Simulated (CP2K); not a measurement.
# C2H4F2 (1,1-difluoroethane) at B3LYP/6-311+G(d,p)

What is the energy change on altering one bond length of C2H4F2 (1,1-difluoroethane) at B3LYP/6-311+G**? 

Program for the calculation: CP2K 2026.2.

**Experimental background.**

NIST CCCBDB quotes, for the gas: dipole moment 2.27 D.

How close the calculation comes is told below.

## (1) Starting point

The species is C2H4F2 (8 atoms), meant as a singlet with charge 0. SMILES: `CC(F)F`. The coordinates come from a PBE0-D4/def2-TZVP relaxation.

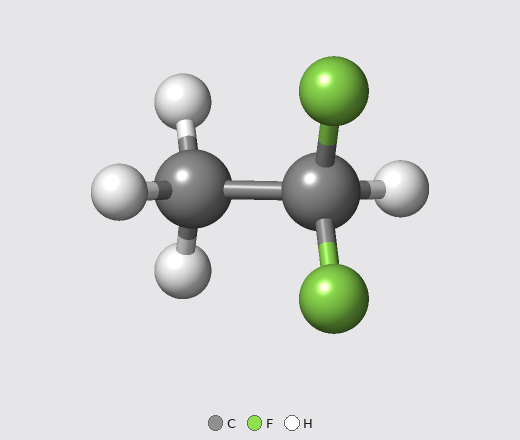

Viewed from a chosen angle; carbon grey, fluorine green, hydrogen white.

## (2) A single-point energy at B3LYP/6-311+G(d,p)

File mol.inp:

```
&GLOBAL
  PROJECT_NAME mol
  RUN_TYPE ENERGY
  PRINT_LEVEL MEDIUM
&END GLOBAL
&FORCE_EVAL
  METHOD QUICKSTEP
  &DFT
    BASIS_SET_FILE_NAME ./6_311pgss.basis
    POTENTIAL_FILE_NAME POTENTIAL
    # Quickstep
    &QS
      METHOD GAPW
      EPS_DEFAULT 1.0E-10
    &END QS
    # plane-wave cutoff in Ry
    &MGRID
      CUTOFF 280
      REL_CUTOFF 50
      NGRIDS 4
    &END MGRID
    # cluster boundary conditions
    &POISSON
      PERIODIC NONE
      POISSON_SOLVER MULTIPOLE
    &END POISSON
    &SCF
      SCF_GUESS ATOMIC
      EPS_SCF 1.0E-07
      MAX_SCF 100
      ADDED_MOS 5
      &DIAGONALIZATION
        ALGORITHM STANDARD
      &END DIAGONALIZATION
      &MIXING
        METHOD DIRECT_P_MIXING
        ALPHA 0.4
      &END MIXING
    &END SCF
    # functional
    &XC
      &XC_FUNCTIONAL
        &HYB_GGA_XC_B3LYP
        &END HYB_GGA_XC_B3LYP
      &END XC_FUNCTIONAL
      # exact exchange
      &HF
        FRACTION 0.2
        &SCREENING
          EPS_SCHWARZ 1.0E-10
        &END SCREENING
        &MEMORY
          MAX_MEMORY 1050
        &END MEMORY
      &END HF
    &END XC
    &PRINT
      &MOMENTS
        PERIODIC F
        REFERENCE COM
        MAX_MOMENT 1
      &END MOMENTS
      &MO ON
        ENERGIES T
        OCCUPATION_NUMBERS T
        NDIGITS 6
        &EACH
          QS_SCF 0
        &END EACH
        ADD_LAST NUMERIC
      &END MO
      &LOWDIN ON
      &END LOWDIN
      &HIRSHFELD OFF
      &END HIRSHFELD
    &END PRINT
  &END DFT
  &SUBSYS
    &CELL
      ABC 10.6 11 10.9
      PERIODIC NONE
    &END CELL
    &COORD
      C      0.003300     0.777600     0.023300
      C     -0.052000    -0.718200    -0.008200
      F      0.925500    -1.243400     0.779100
      F      0.168200    -1.172100    -1.271900
      H      0.981400     1.111900    -0.325400
      H     -0.157200     1.132800     1.041800
      H     -0.771000     1.190600    -0.624000
      H     -1.006100    -1.136400     0.329500
    &END COORD
    &TOPOLOGY
      &CENTER_COORDINATES
      &END CENTER_COORDINATES
    &END TOPOLOGY
    &KIND C
      BASIS_SET 6-311pGss
      POTENTIAL ALL
      LEBEDEV_GRID 194
      RADIAL_GRID 100
    &END KIND
    &KIND F
      BASIS_SET 6-311pGss
      POTENTIAL ALL
      LEBEDEV_GRID 194
      RADIAL_GRID 100
    &END KIND
    &KIND H
      BASIS_SET 6-311pGss
      POTENTIAL ALL
      LEBEDEV_GRID 194
      RADIAL_GRID 100
    &END KIND
  &END SUBSYS
&END FORCE_EVAL
```

Launch:

```sh
$ OMP_NUM_THREADS=1 cp2k.psmp -i mol.inp -o mol.out
```

What it wrote:

```text
CP2K| version string:                                       CP2K version 2026.2
[...]
 GLOBAL| Method name                                                        CP2K
[...]
 GLOBAL| Run type                                                         ENERGY
[...]
 DFT| Spin restricted Kohn-Sham (RKS) calculation                            RKS
 DFT| Multiplicity                                                             1
[...]
 DFT| Charge                                                                   0
[...]
 FUNCTIONAL| HYB_GGA_XC_B3LYP:
[...]
 QS| Method:                                                                GAPW
[...]
 QS| Density cutoff [a.u.]:                                                140.0
[...]
 QS| Relative density cutoff [a.u.]:                                        25.0
[...]
                             - Atoms:                                          8
[...]
                             - Spherical basis functions:                    112
[...]
 Number of electrons:                                                         34
[...]
     1 P_Mix/Diag. 0.40E+00    6.2     0.38506761      -278.9901182899 -2.79E+02
[...]
    14 DIIS/Diag.  0.23E-06    2.2     0.00000006      -278.4024929308  1.14E-13
  *** SCF run converged in    14 steps ***
[...]
  Overlap energy of the core charge distribution:               0.00000350131780
  Self energy of the core charge distribution:               -272.99416844317636
  Core Hamiltonian energy:                                    -21.64772788075564
  Hartree energy:                                              73.16628681630462
  Exchange-correlation energy:                                -11.49967678687258
  Hartree-Fock Exchange energy:                                -6.38266972241100
[...]
                     Mulliken Population Analysis
 #  Atom  Element  Kind  Atomic population                           Net charge
       1     C        1          6.378412                             -0.378412
       2     C        1          5.931116                              0.068884
       3     F        2          9.159546                             -0.159546
       4     F        2          9.159533                             -0.159533
       5     H        3          0.836120                              0.163880
       6     H        3          0.843783                              0.156217
       7     H        3          0.843807                              0.156193
       8     H        3          0.847683                              0.152317
 # Total charge                             34.000000                 -0.000000
[...]
  Dipole moment [Debye]
    X= -0.1555035E+01 Y=  0.1742839E+01 Z=  0.6349144E+00  Total=      2.4204829
 ENERGY| Total FORCE_EVAL ( QS ) energy [hartree]           -278.402492930796257
[...]
```

It took 37 s on 1 thread of Arm Neoverse V1, shared host; peak memory 0.81 GiB.

## (3) The distorted shape, same level

File molecule.xyz:

```xyz
8

C      0.480309     0.986682    -0.145536
C      0.425009    -0.509118    -0.177036
F      1.402509    -1.034318     0.610264
F      0.645209    -0.963018    -1.440736
H      1.458409     1.320982    -0.494236
H      0.319809     1.341882     0.872964
H     -0.293991     1.399682    -0.792836
H     -1.006100    -1.136400     0.329500
```

File mol.inp:

```
&FORCE_EVAL
   METHOD Quickstep
   &DFT
      BASIS_SET_FILE_NAME ./6_311pgss.basis
      POTENTIAL_FILE_NAME POTENTIAL
      &QS
         METHOD GAPW
         EPS_DEFAULT 1.0E-10
      &END QS
      # real-space grids
      &MGRID
         CUTOFF 280
         REL_CUTOFF 50
         NGRIDS 4
      &END MGRID
      &POISSON
         PERIODIC NONE
         POISSON_SOLVER MULTIPOLE
      &END POISSON
      # self-consistent field
      &SCF
         SCF_GUESS ATOMIC
         EPS_SCF 1.0E-07
         MAX_SCF 150
         ADDED_MOS 3
         &DIAGONALIZATION
            ALGORITHM STANDARD
         &END DIAGONALIZATION
         &MIXING
            METHOD DIRECT_P_MIXING
            ALPHA 0.4
         &END MIXING
      &END SCF
      # functional
      &XC
         &XC_FUNCTIONAL
            &HYB_GGA_XC_B3LYP
            &END HYB_GGA_XC_B3LYP
         &END XC_FUNCTIONAL
         &HF
            FRACTION 0.2
            &SCREENING
               EPS_SCHWARZ 1.0E-10
            &END SCREENING
            &MEMORY
               MAX_MEMORY 1050
            &END MEMORY
         &END HF
      &END XC
      # extra output
      &PRINT
         &MOMENTS
            PERIODIC F
            REFERENCE COM
            MAX_MOMENT 1
         &END MOMENTS
         &MO ON
            ENERGIES T
            OCCUPATION_NUMBERS T
            NDIGITS 6
            &EACH
               QS_SCF 0
            &END EACH
            ADD_LAST NUMERIC
         &END MO
         &LOWDIN ON
         &END LOWDIN
         &HIRSHFELD OFF
         &END HIRSHFELD
      &END PRINT
   &END DFT
   &SUBSYS
      &CELL
         ABC 11.1 11.1 10.9
         PERIODIC NONE
      &END CELL
      &TOPOLOGY
         COORD_FILE_NAME molecule.xyz
         COORD_FILE_FORMAT XYZ
         &CENTER_COORDINATES
         &END CENTER_COORDINATES
      &END TOPOLOGY
      &KIND C
         BASIS_SET 6-311pGss
         POTENTIAL ALL
         LEBEDEV_GRID 194
         RADIAL_GRID 100
      &END KIND
      &KIND F
         BASIS_SET 6-311pGss
         POTENTIAL ALL
         LEBEDEV_GRID 194
         RADIAL_GRID 100
      &END KIND
      &KIND H
         BASIS_SET 6-311pGss
         POTENTIAL ALL
         LEBEDEV_GRID 194
         RADIAL_GRID 100
      &END KIND
   &END SUBSYS
&END FORCE_EVAL

&GLOBAL
   PROJECT_NAME mol
   RUN_TYPE ENERGY
   PRINT_LEVEL MEDIUM
&END GLOBAL
```

Launch:

```sh
$ OMP_NUM_THREADS=1 cp2k.psmp -i mol.inp > mol.out 2>&1
```

What it wrote, cut to the lines that bear on the results:

```text
CP2K| version string:                                       CP2K version 2026.2
[...]
 GLOBAL| Method name                                                        CP2K
[...]
 GLOBAL| Run type                                                         ENERGY
[...]
 DFT| Spin restricted Kohn-Sham (RKS) calculation                            RKS
 DFT| Multiplicity                                                             1
[...]
 DFT| Charge                                                                   0
[...]
 FUNCTIONAL| HYB_GGA_XC_B3LYP:
[...]
 QS| Method:                                                                GAPW
[...]
 QS| Density cutoff [a.u.]:                                                140.0
[...]
 QS| Relative density cutoff [a.u.]:                                        25.0
[...]
                             - Atoms:                                          8
[...]
                             - Spherical basis functions:                    112
[...]
 Number of electrons:                                                         34
[...]
     1 P_Mix/Diag. 0.40E+00    6.1     0.37777732      -278.8180229279 -2.79E+02
[...]
    15 DIIS/Diag.  0.16E-06    2.4     0.00000007      -278.3306625579  2.27E-13
  *** SCF run converged in    15 steps ***
[...]
  Overlap energy of the core charge distribution:               0.00000273224927
  Self energy of the core charge distribution:               -272.99416844317636
  Core Hamiltonian energy:                                    -22.02225031534408
  Hartree energy:                                              73.52051094417511
  Exchange-correlation energy:                                -11.39174465467782
  Hartree-Fock Exchange energy:                                -6.34756175172148
[...]
                     Mulliken Population Analysis
 #  Atom  Element  Kind  Atomic population                           Net charge
       1     C        1          6.365464                             -0.365464
       2     C        1          6.005267                             -0.005267
       3     F        2          9.099695                             -0.099695
       4     F        2          9.099747                             -0.099747
[...]
  Dipole moment [Debye]
    X= -0.8709579E+00 Y=  0.2010947E+01 Z=  0.3921951E+00  Total=      2.2262735
 ENERGY| Total FORCE_EVAL ( QS ) energy [hartree]           -278.330662557852747
[...]
```

Wall time 41 s (1 thread of Arm Neoverse V1, shared host); peak memory 0.87 GiB.

## (4) Summary of results

At B3LYP/6-311+G**:

| quantity | value |
| --- | --- |
| first shape: total energy | -278.40249 Eh |
| first shape: dipole moment | 2.42 D |
| first shape: HOMO energy | -9.55 eV |
| first shape: LUMO energy | 0.12 eV |
| first shape: HOMO–LUMO gap | 9.67 eV |
| distorted shape: total energy | -278.33066 Eh |
| distorted shape: dipole moment | 2.23 D |
| distorted shape: HOMO energy | -8.61 eV |
| distorted shape: LUMO energy | -1.16 eV |
| distorted shape: HOMO–LUMO gap | 7.44 eV |
| energy change with the C2–H8 bond stretched from 1.095 to 1.643 Å | 1.955 eV |

**Reading.** With the C2–H8 bond stretched from 1.095 to 1.643 Å the energy rises by 1.95 eV (45 kcal/mol). The first shape isn't relaxed at this level, so the change isn't measured from a minimum. The measured dipole moment is 2.27 D (NIST CCCBDB); the computed value is 0.15 D (7 %) too high.
